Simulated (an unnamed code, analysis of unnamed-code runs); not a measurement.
## YPO4 (I4_1/amd): H_i (4-fold void), q = +1

Aim: the structure, spin and electronic states of H_i (4-fold void) in YPO4 (I4_1/amd) with charge +1. The model is a cell of 48 host atoms with 1 H put in.

Main program and level: unnamed code; plane-wave PAW DFT, LDA; relaxation and single points of a defect supercell at fixed charge in a uniform background.

## (1) The starting structure

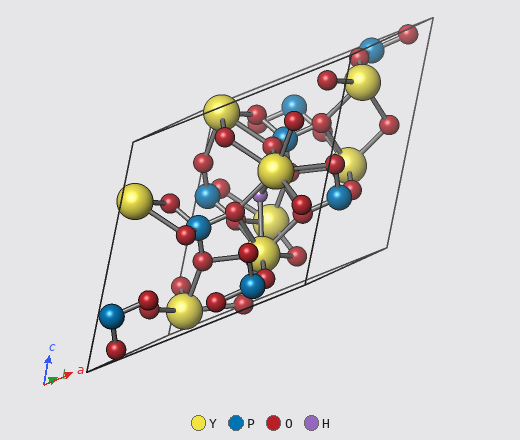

Start, viewed slightly off an axis; yttrium yellow, phosphorus blue, oxygen red, hydrogen purple.

The cell holds 49 atoms: 8 Y, 8 P, 32 O and 1 H. Cell: a = 9.052 Å, b = 9.052 Å, c = 9.634 Å, α = 57.9°, β = 57.9°, γ = 64.3°. It derives from YPO4 (space group I4_1/amd). Nearest the centre at fractional (0.839, 0.286, 0.911): H49 at 0.00 Å, O17 at 1.92 Å, O40 at 1.92 Å, O28 at 1.92 Å, O35 at 1.92 Å, Y8 at 2.29 Å, Y1 at 2.29 Å, O44 at 2.73 Å. The cell carries charge +1.

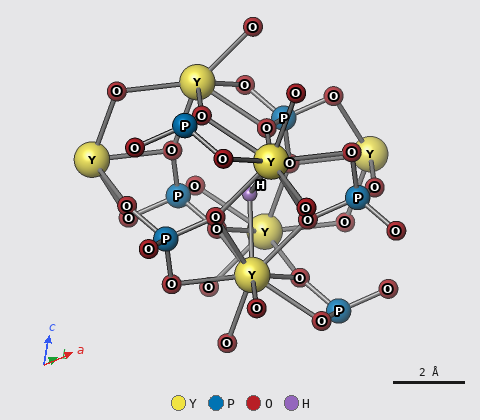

The atoms within 5 Å of the centre.

As a file:

```xyz
49
Lattice="0.0000 6.8120 5.9613 6.8120 0.0000 5.9613 6.8120 6.8120 0.0000" Properties=species:S:1:pos:R:3 pbc="T T T"
Y     0.0000    0.0000    0.0000
Y     3.4060    3.4060    2.9807
Y     6.8120    6.8120    5.9613
Y    10.2180   10.2180    8.9420
Y    10.2180    6.8120    4.4710
Y     6.8120    3.4060    7.4517
Y     3.4060    6.8120    4.4710
Y     6.8120   10.2180    7.4517
P     6.8120    3.4060    4.4710
P    10.2180    6.8120    7.4517
P     6.8120   10.2180    4.4710
P     3.4060    6.8120    7.4517
P     3.4060    3.4060    0.0000
P     6.8120    6.8120    2.9807
P     3.4060    3.4060    5.9613
P     6.8120    6.8120    8.9420
O     6.8120    5.6115    2.0204
O    10.2180    9.0175    5.0011
O     6.8120    5.6115    7.9817
O     3.4060    9.0175    5.0011
O    11.4185    6.8120    6.4914
O     1.2005    3.4060    3.5107
O     4.6065    6.8120    6.4914
O     8.0125   10.2180    9.4721
O     5.6115    3.4060    3.5107
O     9.0175    6.8120    6.4914
O    12.4235   10.2180    9.4721
O     2.2055    6.8120    6.4914
O    10.2180    4.6065    5.0011
O     6.8120    8.0125    2.0204
O     3.4060    4.6065    5.0011
O     6.8120    8.0125    7.9817
O     9.0175    3.4060    6.9216
O     5.6115    6.8120    3.9409
O     9.0175   10.2180    6.9216
O     5.6115    6.8120    9.9022
O     3.4060    1.2005    2.4506
O     6.8120    4.6065    5.4312
O    10.2180    8.0125    8.4119
O     6.8120   11.4185    5.4312
O     6.8120    2.2055    5.4312
O     3.4060    5.6115    2.4506
O     6.8120    9.0175    5.4312
O    10.2180   12.4235    8.4119
O     8.0125    6.8120    3.9409
O     4.6065    3.4060    6.9216
O     8.0125    6.8120    9.9022
O     4.6065   10.2180    6.9216
H     8.1507   11.9210    6.7065
```

The host's dielectric constants go in as inputs: (3.21, 3.21, 3.63) for the electrons alone, (8.66, 8.66, 9.87) with the ions, from a response run on this crystal (DFPT, PBEsol) at that run's own cell.

The cell's shortest repeat is 9.1 Å.

## (2) Relaxation, LDA

Random displacements of about 0.03 Å break the site symmetry at the start, so that the relaxation can reach a distorted minimum if there is one. Forces are taken at the zone centre alone. The cell holds 1 electron fewer than the neutral one, with a uniform background that keeps it neutral on the whole.

qp1.relax_smeared/input.yaml

```yaml
crystal:
  lattice:
    - [0.0, 6.81200322, 5.96132021]
    - [6.81200322, 0.0, 5.96132021]
    - [6.81200322, 6.81200322, 0.0]
  atoms:
    - { symbol: "Y", position: [0.0, 0.0, 0.0] }
    - { symbol: "Y", position: [0.25, 0.25, 0.25] }
    - { symbol: "Y", position: [0.5, 0.5, 0.5] }
    - { symbol: "Y", position: [0.75, 0.75, 0.75] }
    - { symbol: "Y", position: [0.125, 0.625, 0.875] }
    - { symbol: "Y", position: [0.375, 0.875, 0.125] }
    - { symbol: "Y", position: [0.625, 0.125, 0.375] }
    - { symbol: "Y", position: [0.875, 0.375, 0.625] }
    - { symbol: P, position: [0.125, 0.625, 0.375] }
    - { symbol: P, position: [0.375, 0.875, 0.625] }
    - { symbol: P, position: [0.625, 0.125, 0.875] }
    - { symbol: P, position: [0.875, 0.375, 0.125] }
    - { symbol: P, position: [0.0, 0.0, 0.5] }
    - { symbol: P, position: [0.25, 0.25, 0.75] }
    - { symbol: P, position: [0.5, 0.5, 0.0] }
    - { symbol: P, position: [0.75, 0.75, 0.25] }
    - { symbol: O, position: [0.08134623, 0.25757404, 0.74242596] }
    - { symbol: O, position: [0.33134623, 0.50757404, 0.99242596] }
    - { symbol: O, position: [0.58134623, 0.75757404, 0.24242596] }
    - { symbol: O, position: [0.83134623, 0.00757404, 0.49242596] }
    - { symbol: O, position: [0.20634623, 0.88257404, 0.79365377] }
    - { symbol: O, position: [0.45634623, 0.13257404, 0.04365377] }
    - { symbol: O, position: [0.70634623, 0.38257404, 0.29365377] }
    - { symbol: O, position: [0.95634623, 0.63257404, 0.54365377] }
    - { symbol: O, position: [0.13257404, 0.45634623, 0.36742596] }
    - { symbol: O, position: [0.38257404, 0.70634623, 0.61742596] }
    - { symbol: O, position: [0.63257404, 0.95634623, 0.86742596] }
    - { symbol: O, position: [0.88257404, 0.20634623, 0.11742596] }
    - { symbol: O, position: [0.00757404, 0.83134623, 0.66865377] }
    - { symbol: O, position: [0.25757404, 0.08134623, 0.91865377] }
    - { symbol: O, position: [0.50757404, 0.33134623, 0.16865377] }
    - { symbol: O, position: [0.75757404, 0.58134623, 0.41865377] }
    - { symbol: O, position: [0.16865377, 0.99242596, 0.33134623] }
    - { symbol: O, position: [0.41865377, 0.24242596, 0.58134623] }
    - { symbol: O, position: [0.66865377, 0.49242596, 0.83134623] }
    - { symbol: O, position: [0.91865377, 0.74242596, 0.08134623] }
    - { symbol: O, position: [0.04365377, 0.36742596, 0.13257404] }
    - { symbol: O, position: [0.29365377, 0.61742596, 0.38257404] }
    - { symbol: O, position: [0.54365377, 0.86742596, 0.63257404] }
    - { symbol: O, position: [0.79365377, 0.11742596, 0.88257404] }
    - { symbol: O, position: [0.11742596, 0.79365377, 0.20634623] }
    - { symbol: O, position: [0.36742596, 0.04365377, 0.45634623] }
    - { symbol: O, position: [0.61742596, 0.29365377, 0.70634623] }
    - { symbol: O, position: [0.86742596, 0.54365377, 0.95634623] }
    - { symbol: O, position: [0.24242596, 0.41865377, 0.75757404] }
    - { symbol: O, position: [0.49242596, 0.66865377, 0.00757404] }
    - { symbol: O, position: [0.74242596, 0.91865377, 0.25757404] }
    - { symbol: O, position: [0.99242596, 0.16865377, 0.50757404] }
  supercell: [1, 1, 1]
  defects:
    - { interstitial: { symbol: H, position: [0.839241, 0.285759, 0.910759] } }
total_charge: 1
basis:
  ecutwfc: 420
  xc_grid: 2
hamiltonian:
  xc: lda
kpoints:
  mp_grid: { grid: [1, 1, 1] }
scf:
  occupations: { method: fermi_dirac, width: 0.01 }
  max_iter: 80
output:
  forces: true
  charged_corrections: { epsilon: [3.21, 3.21, 3.63], static_epsilon: [8.66, 8.66, 9.87] }
relax:
  f_tol: 0.01
  max_steps: 80
  random_displacement: { amplitude: 0.03, seed: 2761 }
checkpoint:
  write: "../qp1.relax_smeared.run"
  compress: false
  write_wavefunctions: true
  write_every: 100000
```

The run is started by

```
$ dft run input.yaml --threads 4 --pin off --max-ram 7536MiB --backend cpu --events-out ev --progress --plain --runs-dir out
```

Numbers of over 12 decimals in the logs are rounded to 6 here.

What it wrote:

```text
[... repeated set-up lines and file paths are left out, and long positions are rounded to six places ...]
Engine: dft, aarch64-unknown-linux-gnu
Pseudopotentials: kind: paw
Pseudopotential: Y, paw, valence charge 11, recommended cutoff 420 eV (normal), Y.paw
Pseudopotential: P, paw, valence charge 5, recommended cutoff 420 eV (normal), P.paw
Pseudopotential: O, paw, valence charge 6, recommended cutoff 420 eV (normal), O.paw
Pseudopotential: H, paw, valence charge 1, recommended cutoff 420 eV (normal), H.paw
Functional definition: SPW92
  exchange = slater_x
  correlation = pw_c
Crystal: 49 atoms, lattice volume = 553.251 Å³
Basis set: ecut = 420 eV, 10759 PW (Γ), exchange–correlation on 128×128×144 points (8 copies of the dense FFT grid, shifted against one another)
Bands: 209, of which v1, the nominal top of the filled ones, is band 160 counted from 1 (159 counted from 0)
Symmetry: 1 space group operations
k-points: 1
Non-local potential: Y, projectors of the file, l = 0: 3, l = 1: 2, l = 2: 2, l = 3: 1
Non-local potential: P, projectors of the file, l = 0: 2, l = 1: 2, l = 2: 2
Non-local potential: O, projectors of the file, l = 0: 2, l = 1: 2, l = 2: 1
Non-local potential: H, projectors of the file, l = 0: 2, l = 1: 1
PAW form: soft (Blöchl's): semilocal exchange-correlation on the pseudo side does not see the compensation charge
PAW frozen core: Y, regenerated for the run's functional, and the local potential with it (the file was generated under x = pbe(κ = 0.804, μ = 0.219515), c = pbe(β = 0.066725))
PAW frozen core: P, regenerated for the run's functional, and the local potential with it (the file was generated under x = pbe(κ = 0.804, μ = 0.219515), c = pbe(β = 0.066725))
PAW frozen core: O, regenerated for the run's functional, and the local potential with it (the file was generated under x = pbe(κ = 0.804, μ = 0.219515), c = pbe(β = 0.066725))
PAW one-centre angular grid: Y, 590 points (default); XC on 64 Gauss nodes
PAW one-centre angular grid: P, 110 points (default); XC on 64 Gauss nodes
PAW one-centre angular grid: O, 110 points (default); XC on 64 Gauss nodes
PAW one-centre angular grid: H, 110 points (default); XC on 64 Gauss nodes
Initial density: superposition of atomic densities (neutral atoms scaled as one to the charged cell's electrons: chi_scale 0, normalization atom), corrected by the library's trained network
Initial wavefunctions: pseudopotential atomic-orbital guess
Functional: x = slater, c = lda
SCF iter   1: F=—  HF=-53633.298464 eV  |F-HF|=—  |Δ(HF+E_count)|=         —  Δρ=1.55e-2  dr2=1.81e0  ethr=1.77e-3  ⟨swp⟩=6.0  Hψ=959  notcnv=0  defer=34
preconditioner: auto → Resta (q_TF=auto, 2.490 Å⁻¹)  ε∞=3.7  [insulator: Δε(μ)=3.013 eV  Ē_g=16.696 eV  σ=0.010 eV  W_gap=1.00  n_scr=152 (ndim 8)  ℏωp=27.5 eV  f_vac=0.029  D(μ)=0.00/eV (n_scr^D=0)  ε∞_Penn≈3.7]
SCF iter   2: F=—  HF=-53632.803684 eV  |F-HF|=—  |Δ(HF+E_count)|=   4.95e-1  Δρ=6.45e-3  dr2=3.06e-1  ethr=5.65e-4  ⟨swp⟩=3.0  Hψ=343  notcnv=0  defer=42
SCF iter   3: F=—  HF=-53632.706914 eV  |F-HF|=—  |Δ(HF+E_count)|=   9.68e-2  Δρ=2.49e-3  dr2=4.07e-2  ethr=9.55e-5  ⟨swp⟩=4.0  Hψ=278  notcnv=0  defer=42
SCF iter   4: F=—  HF=-53632.694203 eV  |F-HF|=—  |Δ(HF+E_count)|=   1.27e-2  Δρ=9.04e-4  dr2=3.59e-3  ethr=1.27e-5  ⟨swp⟩=3.0  Hψ=301  notcnv=0  defer=42
SCF iter   5: F=—  HF=-53632.693392 eV  |F-HF|=—  |Δ(HF+E_count)|=   8.11e-4  Δρ=4.95e-4  dr2=1.14e-3  ethr=1.12e-6  ⟨swp⟩=2.0  Hψ=326  notcnv=0  defer=42
SCF iter   6: F=—  HF=-53632.694342 eV  |F-HF|=—  |Δ(HF+E_count)|=   9.51e-4  Δρ=1.12e-4  dr2=5.52e-5  ethr=3.56e-7  ⟨swp⟩=2.0  Hψ=330  notcnv=0  defer=42
SCF iter   7: F=—  HF=-53632.694339 eV  |F-HF|=—  |Δ(HF+E_count)|=   3.74e-6  Δρ=4.64e-5  dr2=1.03e-5  ethr=1.72e-8  ⟨swp⟩=2.0  Hψ=287  notcnv=0  defer=42
SCF iter   8: F=-53632.694336 eV  HF=-53632.694337 eV  |F-HF|=9.81e-7  |Δ(HF+E_count)|=   1.56e-6  Δρ=1.76e-5  dr2=1.54e-6  ethr=7.81e-10  ⟨swp⟩=5.0  Hψ=697  notcnv=0
SCF 1 converged in 8 iterations: F = -53632.694336 eV  dr2 = 1.54e-6
  greatest PAW one-centre occupation: 0.993 electrons in one spin orbital (limit 2), on the Y atom at site 1 (counted from 0), in its partial waves of l = 0
relax step   1: F+E_penalty+E_count = -53632.69433613 eV  Δ(F+E_penalty+E_count) = +0.000e0 eV  max|allowed force component| = 3.137e0 eV/Å  Δτ_max = 0.0000 Å  (8 SCF iters, dr2 threshold 2.50e-6 eV, accepted)
[... the SCF cycles and remarks between the steps are left out from here to the last step ...]
relax step   2: F+E_penalty+E_count = -53633.92566710 eV  Δ(F+E_penalty+E_count) = -1.231e0 eV  max|allowed force component| = 1.707e0 eV/Å  Δτ_max = 0.1977 Å  (6 SCF iters, dr2 threshold 1.00e-4 eV, accepted)
relax step   3: F+E_penalty+E_count = -53634.80328249 eV  Δ(F+E_penalty+E_count) = -8.776e-1 eV  max|allowed force component| = 2.061e0 eV/Å  Δτ_max = 0.1952 Å  (6 SCF iters, dr2 threshold 1.00e-4 eV, accepted)
relax step   4: F+E_penalty+E_count = -53635.56481302 eV  Δ(F+E_penalty+E_count) = -7.615e-1 eV  max|allowed force component| = 1.192e0 eV/Å  Δτ_max = 0.1959 Å  (6 SCF iters, dr2 threshold 1.00e-4 eV, accepted)
relax step   5: F+E_penalty+E_count = -53635.46030782 eV  Δ(F+E_penalty+E_count) = +1.045e-1 eV  max|allowed force component| = 6.152e0 eV/Å  Δτ_max = 0.1979 Å  (6 SCF iters, dr2 threshold 1.00e-4 eV, rejected (line search))
relax step   6: F+E_penalty+E_count = -53635.79779472 eV  Δ(F+E_penalty+E_count) = -2.330e-1 eV  max|allowed force component| = 7.468e-1 eV/Å  Δτ_max = 0.0964 Å  (8 SCF iters, accepted)
relax step   7: F+E_penalty+E_count = -53635.90258990 eV  Δ(F+E_penalty+E_count) = -1.048e-1 eV  max|allowed force component| = 4.893e-1 eV/Å  Δτ_max = 0.1000 Å  (5 SCF iters, dr2 threshold 1.00e-4 eV, accepted)
relax step   8: F+E_penalty+E_count = -53635.91845858 eV  Δ(F+E_penalty+E_count) = -1.587e-2 eV  max|allowed force component| = 2.879e-1 eV/Å  Δτ_max = 0.1500 Å  (5 SCF iters, dr2 threshold 9.39e-5 eV, accepted)
relax step   9: F+E_penalty+E_count = -53635.92142191 eV  Δ(F+E_penalty+E_count) = -2.963e-3 eV  max|allowed force component| = 3.073e-1 eV/Å  Δτ_max = 0.0753 Å  (5 SCF iters, dr2 threshold 2.87e-5 eV, accepted)
relax step  10: F+E_penalty+E_count = -53635.93986398 eV  Δ(F+E_penalty+E_count) = -1.844e-2 eV  max|allowed force component| = 4.786e-2 eV/Å  Δτ_max = 0.0494 Å  (5 SCF iters, dr2 threshold 3.27e-5 eV, accepted)
relax step  11: F+E_penalty+E_count = -53635.94016346 eV  Δ(F+E_penalty+E_count) = -2.995e-4 eV  max|allowed force component| = 1.407e-2 eV/Å  Δτ_max = 0.0091 Å  (6 SCF iters, dr2 threshold 1.43e-7 eV, accepted)
SCF iter   1: F=—  HF=-53635.938950 eV  |F-HF|=—  |Δ(HF+E_count)|=         —  Δρ=7.66e-5  dr2=1.98e-5  ethr=8.01e-8  ⟨swp⟩=5.0  Hψ=534  notcnv=0  defer=43
SCF iter   2: F=—  HF=-53635.940186 eV  |F-HF|=—  |Δ(HF+E_count)|=   1.24e-3  Δρ=4.03e-5  dr2=5.12e-6  ethr=6.20e-9  ⟨swp⟩=2.0  Hψ=280  notcnv=0  defer=43
SCF iter   3: F=—  HF=-53635.940184 eV  |F-HF|=—  |Δ(HF+E_count)|=   1.34e-6  Δρ=1.50e-5  dr2=9.81e-7  ethr=1.60e-9  ⟨swp⟩=2.0  Hψ=312  notcnv=0  defer=43
SCF iter   4: F=-53635.940184 eV  HF=-53635.940184 eV  |F-HF|=1.69e-8  |Δ(HF+E_count)|=   2.35e-7  Δρ=3.16e-6  dr2=4.40e-8  ethr=3.13e-11  ⟨swp⟩=4.0  Hψ=851  notcnv=0
SCF 12 converged in 4 iterations: F = -53635.940184 eV  dr2 = 4.40e-8
relax step  12: F+E_penalty+E_count = -53635.94018402 eV  Δ(F+E_penalty+E_count) = -2.056e-5 eV  max|allowed force component| = 4.138e-3 eV/Å  Δτ_max = 0.0019 Å  (4 SCF iters, accepted)
NSCF: frozen V_eff on 1 k-points
the band table was solved once a step of the walk had ended and its energy, with any forces and stress, was formed, with the checks that follow a solve (972 applications of the Hamiltonian). They found nothing against the state; [...]
SCF converged after 4 iterations
Free energy (F): -53635.940184 eV
Harris-Foulkes:  -53635.940184 eV  (|F-HF|=1.69e-8)
Internal energy: -53635.940184 eV  (E = F + TS)
E sigma→0 (E₀):  -53635.940184 eV
Fermi energy:    9.854108 eV
--- Per-component energies (eV) ---
  E_band       = -1132.366242
  E_kinetic    = 8756.757339
  E_local      = -16666.098098  (includes V_loc(G=0)·N_el)
  E_nonlocal   = 2283.960725
  E_hartree    = 5664.423016
  E_xc         = -4226.329775
  E_vxc        = -5115.820983  (∫ρ·V_xc dr)
  E_paw        = -30843.272328  (= ΣΔE_a)
  E_vpaw       = -1720.092307  (= ΣTr[D̂ρ^β])
  E_aug_tail   = 0.081272  (compensation charges beyond the density's cutoff)
  E_ewald      = -18612.139321
  E_core_change = 6.676986  (= ΣΔE_core)
  E_smearing   = -0.000000  (= −TS)
  E_closure    = 0.000000  (closes the sum)
  E_deformation_potential = 16.977077  (in the stress; not in F)
  Σ components = -53635.940184   (vs F -53635.940184, Δ=0.00e0)
--- Forces (eV/Å), atoms counted from 1 ---
  atom   1  Y      0.00095907    -0.00013086     0.00030955
  atom   2  Y      0.00008490     0.00008193     0.00008933
  [... 5 atoms left out ...]
  atom   8  Y      0.00050094     0.00038666    -0.00061093
  [... 3 atoms left out ...]
  atom  12  P      0.00008393     0.00022716    -0.00025020
  [... 4 atoms left out ...]
  atom  17  O      0.00008002    -0.00017072     0.00014206
  [... 10 atoms left out ...]
  atom  28  O     -0.00196110     0.00413843    -0.00017415
  [... 2 atoms left out ...]
  atom  31  O      0.00002962    -0.00056020    -0.00009934
  [... 3 atoms left out ...]
  atom  35  O      0.00040110    -0.00070071    -0.00011162
  [... 4 atoms left out ...]
  atom  40  O     -0.00016786     0.00013241     0.00008644
  [... 3 atoms left out ...]
  atom  44  O     -0.00006348    -0.00069453    -0.00000478
  [... 4 atoms left out ...]
  atom  49  H      0.00014552    -0.00281810    -0.00072663
  max |Σ_I F_I| component: 4.52e-5 eV/Å
--- Charged-cell corrections in eV (Makov–Payne, q = +1.000 e, ε = [8.660, 8.660, 9.870]) ---
  F (periodic)     = -53635.940184  (uncorrected; the corrections below are reported, never added to it)
  E_corr1          = +0.280005  (monopole, q²α_M/2ε̄L, of the cell on which ε is isotropic)
  F Makov-Payne    = -53635.660179  (F + E_corr1; no measured alignment; for a localised charge, not one spread in a band: unchecked)
  no potential alignment in this run, which stands beside a crystal: run the host's input off dft write-host-input, and read the two finished runs by dft place-levels (neither reads a slab, a wire or a sheet, whose cell leaves a vacuum)
--- Band table (eV) ---
  k-point 0: bands = ["-32.5955", "-32.5069", "-32.4877", "-32.4409", [... 201 left out ...] "16.5965", "16.6732", "16.7259", "16.7486"]
--- Relaxed structure (12 steps of the walk, 11 accepted, 0 SCFs on fresh bases) ---
  F+E_penalty+E_count = -53635.94018402 eV   max|allowed force component| = 4.138e-3 eV/Å
  atoms:
    - { symbol: Y, position: [0.008324, -0.011378, -0.004078] }
    - { symbol: Y, position: [0.251030, 0.247935, 0.248601] }
    [... 5 atoms left out ...]
    - { symbol: Y, position: [0.878533, 0.372341, 0.620321] }
    [... 3 atoms left out ...]
    - { symbol: P, position: [0.868615, 0.392626, 0.121730] }
    [... 4 atoms left out ...]
    - { symbol: O, position: [0.084109, 0.251505, 0.739783] }
    [... 10 atoms left out ...]
    - { symbol: O, position: [0.859053, 0.246056, 0.078268] }
    [... 2 atoms left out ...]
    - { symbol: O, position: [0.496609, 0.335804, 0.181340] }
    [... 3 atoms left out ...]
    - { symbol: O, position: [0.688324, 0.466975, 0.856858] }
    [... 4 atoms left out ...]
    - { symbol: O, position: [0.799244, 0.112421, 0.879502] }
    [... 3 atoms left out ...]
    - { symbol: O, position: [0.856312, 0.565927, 0.962394] }
    [... 4 atoms left out ...]
    - { symbol: H, position: [0.799359, 0.321234, 0.986498] }
```

The job ended after 34 s (4 threads of Arm Neoverse V1, shared host; peak memory 0.71 GiB).

(Continued in part 2 of 2.)

[Logs are printed without paths, hosts, clocks, repeated set-up lines and the standing remarks that a program may print on its own settings, such as how far it seeks lower states.]

[Hosts, paths, dates, database ids (printed as entryN), source tags and the programs' standing remarks are cut or masked in the printed files.]

[A defect's name tells the site on which it was built; relaxed atoms can leave that site.]

[For some hosts the program warned that the k-mesh of the response run may be too coarse for force constants and the static dielectric constant; such warnings are not shown here.]
